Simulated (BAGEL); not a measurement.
# HF/3-21G (density fitting with cc-pvqz-jkfit) run of C5H8 (Bicyclo[2.1.0]pentane)

Aim: the vertical singlet–triplet gap of C5H8 (Bicyclo[2.1.0]pentane) at HF/3-21G (density fitting with cc-pvqz-jkfit), from 2 runs. 

Program for the calculation: BAGEL 1.2.2.

**Measured values to compare with.**

NIST CCCBDB quotes, for the gas: dipole moment 0.26 D.

The results are compared with them further down.

### 1 The structure to begin with

C5H8: 13 atoms, total charge 0, spin state singlet. As SMILES, `C1CC2CC12`. Geometry: relaxed at PBE0-D4/def2-TZVP.

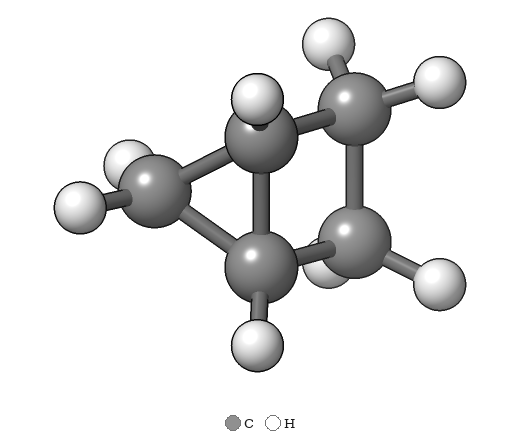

Viewed from a chosen angle; carbon grey, hydrogen white.

### 2 The energy at HF/3-21G (density fitting with cc-pvqz-jkfit)

job.json

```json
{ "bagel": [

{
  "title": "molecule",
  "basis": "3-21g",
  "df_basis": "cc-pvqz-jkfit",
  "angstrom": true,
  "geometry": [
    { "atom": "C", "xyz": [      -0.795730,       0.701410,      -0.647570 ] },
    { "atom": "C", "xyz": [      -0.913310,      -0.799570,      -0.266570 ] },
    { "atom": "C", "xyz": [       0.189090,      -0.607760,       0.765970 ] },
    { "atom": "C", "xyz": [       1.419840,      -0.085020,       0.103220 ] },
    { "atom": "C", "xyz": [       0.304310,       0.863190,       0.392610 ] },
    { "atom": "H", "xyz": [      -0.513080,       0.933420,      -1.678310 ] },
    { "atom": "H", "xyz": [      -1.702620,       1.254840,      -0.402210 ] },
    { "atom": "H", "xyz": [      -1.881680,      -1.030970,       0.178010 ] },
    { "atom": "H", "xyz": [      -0.706150,      -1.531140,      -1.052730 ] },
    { "atom": "H", "xyz": [       0.223940,      -1.064500,       1.747000 ] },
    { "atom": "H", "xyz": [       2.288750,       0.009560,       0.743960 ] },
    { "atom": "H", "xyz": [       1.644610,      -0.363270,      -0.923660 ] },
    { "atom": "H", "xyz": [       0.442030,       1.719820,       1.040270 ] }
  ]
},

{ "title": "hf", "charge": 0 },

{ "title": "print", "file": "orbitals.molden", "orbitals": true }

]}
```

Started as:

```sh
$ BAGEL_NUM_THREADS=1 BAGEL job.json > job.out
```

Standard output:

```text
* using 1 threads per process

  ===============================================================
  ===============================================================

  *** Geometry ***

  { "atom" : "C", "xyz" : [     -1.503712,      1.325473,     -1.223730 ] },
  { "atom" : "C", "xyz" : [     -1.725906,     -1.510968,     -0.503744 ] },
  { "atom" : "C", "xyz" : [      0.357328,     -1.148500,      1.447474 ] },
  { "atom" : "C", "xyz" : [      2.683109,     -0.160665,      0.195058 ] },
  { "atom" : "C", "xyz" : [      0.575063,      1.631193,      0.741925 ] },
  { "atom" : "H", "xyz" : [     -0.969581,      1.763908,     -3.171546 ] },
  { "atom" : "H", "xyz" : [     -3.217485,      2.371304,     -0.760067 ] },
  { "atom" : "H", "xyz" : [     -3.555860,     -1.948251,      0.336390 ] },
  { "atom" : "H", "xyz" : [     -1.334430,     -2.893435,     -1.989371 ] },
  { "atom" : "H", "xyz" : [      0.423185,     -2.011613,      3.301352 ] },
  { "atom" : "H", "xyz" : [      4.325111,      0.018066,      1.405881 ] },
  { "atom" : "H", "xyz" : [      3.107862,     -0.686481,     -1.745464 ] },
  { "atom" : "H", "xyz" : [      0.835316,      3.249989,      1.965825 ] },

  Number of auxiliary basis functions:      938

  Since a DF basis is specified, we compute 2- and 3-index integrals:
    o Being stored without compression. Storage requirement is 0.028 GB

  Number of basis functions:       61
  Number of electrons      :       38

    * METHOD: MOLECULE                             1.34

  *** RHF ***

  === Nuclear Repulsion ===
   176.8947492084

      * DIIS with orbital gradients will be used.

  === RHF iteration (3-21g) ===
      0       -192.75942551          0.01586849           0.13
      1       -192.83033622          0.00388757           0.12
      2       -192.83648083          0.00170381           0.14
      3       -192.83738934          0.00010161           0.12
      4       -192.83739544          0.00003637           0.12
      5       -192.83739591          0.00000461           0.12
      6       -192.83739593          0.00000158           0.12
      7       -192.83739593          0.00000029           0.12
      8       -192.83739593          0.00000010           0.09
      9       -192.83739593          0.00000003           0.09
     10       -192.83739593          0.00000001           0.09
    * SCF iteration converged.

    * Permanent dipole moment:
           (    0.047022,    -0.028835,    -0.099079) a.u.

    * METHOD: HF                                   1.53

    * METHOD: PRINT                                0.01

  ===============================================================
```

Wall time 3.3 s (1 thread of Intel Xeon 6975P-C (Granite Rapids), shared host); peak memory 0.15 GiB.

### 3 The triplet, same level

input.json

```json
{ "bagel" : [

{
  "title" : "molecule",
  "basis" : "3-21g",
  "df_basis" : "cc-pvqz-jkfit",
  "angstrom" : true,
  "geometry" : [
    { "atom" : "C", "xyz" : [   -0.795730,    0.701410,   -0.647570 ] },
    { "atom" : "C", "xyz" : [   -0.913310,   -0.799570,   -0.266570 ] },
    { "atom" : "C", "xyz" : [    0.189090,   -0.607760,    0.765970 ] },
    { "atom" : "C", "xyz" : [    1.419840,   -0.085020,    0.103220 ] },
    { "atom" : "C", "xyz" : [    0.304310,    0.863190,    0.392610 ] },
    { "atom" : "H", "xyz" : [   -0.513080,    0.933420,   -1.678310 ] },
    { "atom" : "H", "xyz" : [   -1.702620,    1.254840,   -0.402210 ] },
    { "atom" : "H", "xyz" : [   -1.881680,   -1.030970,    0.178010 ] },
    { "atom" : "H", "xyz" : [   -0.706150,   -1.531140,   -1.052730 ] },
    { "atom" : "H", "xyz" : [    0.223940,   -1.064500,    1.747000 ] },
    { "atom" : "H", "xyz" : [    2.288750,    0.009560,    0.743960 ] },
    { "atom" : "H", "xyz" : [    1.644610,   -0.363270,   -0.923660 ] },
    { "atom" : "H", "xyz" : [    0.442030,    1.719820,    1.040270 ] }
  ]
},
{ "title" : "uhf", "nopen" : 2 },
{ "title" : "print", "file" : "orbitals.molden", "orbitals" : true }

]}
```

Started as:

```sh
$ BAGEL_NUM_THREADS=1 BAGEL input.json > input.out
```

Standard output:

```text
* using 1 threads per process

  ===============================================================
  ===============================================================

  *** Geometry ***

  { "atom" : "C", "xyz" : [     -1.503712,      1.325473,     -1.223730 ] },
  { "atom" : "C", "xyz" : [     -1.725906,     -1.510968,     -0.503744 ] },
  { "atom" : "C", "xyz" : [      0.357328,     -1.148500,      1.447474 ] },
  { "atom" : "C", "xyz" : [      2.683109,     -0.160665,      0.195058 ] },
  { "atom" : "C", "xyz" : [      0.575063,      1.631193,      0.741925 ] },
  { "atom" : "H", "xyz" : [     -0.969581,      1.763908,     -3.171546 ] },
  { "atom" : "H", "xyz" : [     -3.217485,      2.371304,     -0.760067 ] },
  { "atom" : "H", "xyz" : [     -3.555860,     -1.948251,      0.336390 ] },
  { "atom" : "H", "xyz" : [     -1.334430,     -2.893435,     -1.989371 ] },
  { "atom" : "H", "xyz" : [      0.423185,     -2.011613,      3.301352 ] },
  { "atom" : "H", "xyz" : [      4.325111,      0.018066,      1.405881 ] },
  { "atom" : "H", "xyz" : [      3.107862,     -0.686481,     -1.745464 ] },
  { "atom" : "H", "xyz" : [      0.835316,      3.249989,      1.965825 ] },

  Number of auxiliary basis functions:      938

  Since a DF basis is specified, we compute 2- and 3-index integrals:
    o Being stored without compression. Storage requirement is 0.028 GB

  Number of basis functions:       61
  Number of electrons      :       38

    * METHOD: MOLECULE                             1.54

  *** Open-shell HF ***

  === Nuclear Repulsion ===
   176.8947492084

      * DIIS with orbital gradients will be used.

  === UHF iteration (3-21g) ===
      0       -192.41807858          0.03117517           0.22
      1       -192.50952597          0.00949061           0.25
      2       -192.52688899          0.00457746           0.18
      3       -192.53249367          0.00226236           0.18
      4       -192.53636820          0.00079458           0.21
      5       -192.53725061          0.00040369           0.25
      6       -192.53740000          0.00014868           0.27
      7       -192.53743455          0.00008154           0.25
      8       -192.53744864          0.00003318           0.26
      9       -192.53744971          0.00001695           0.26
     10       -192.53745052          0.00001083           0.24
     11       -192.53745083          0.00000545           0.25
     12       -192.53745094          0.00000263           0.24
     13       -192.53745096          0.00000096           0.26
     14       -192.53745096          0.00000052           0.26
     15       -192.53745096          0.00000020           0.26
     16       -192.53745096          0.00000009           0.26
     17       -192.53745096          0.00000004           0.22
     18       -192.53745096          0.00000002           0.17
     19       -192.53745096          0.00000001           0.16
    * SCF iteration converged.

    * S^2 (UHF) is 2.0190

    * Permanent dipole moment:
           (    0.068247,    -0.003923,     0.005635) a.u.

    * METHOD: UHF                                  4.85

    * METHOD: PRINT                                0.00

  ===============================================================
```

Run time: 6.9 s. Hardware: 1 thread of Intel Xeon 6975P-C (Granite Rapids), shared host; peak memory 0.14 GiB.

### 4 Outcome

Level: HF/3-21G (density fitting with cc-pvqz-jkfit).

```
                                        quantity          value
                           singlet: total energy  -192.83740 Eh
                          singlet: dipole moment         0.29 D
                            singlet: HOMO energy      -10.19 eV
                            singlet: LUMO energy        7.16 eV
                          singlet: HOMO–LUMO gap       17.35 eV
                           triplet: total energy  -192.53745 Eh
                          triplet: dipole moment         0.17 D
                                   triplet: ⟨S²⟩          2.019
vertical energy of the triplet above the singlet       8.162 eV
```

**Reading.** At this shape the triplet lies 8.16 eV (788 kJ/mol) above the singlet. At HF/3-21G: The measured dipole moment is 0.26 D (NIST CCCBDB); the computed value is 0.03 D (11 %) too high.
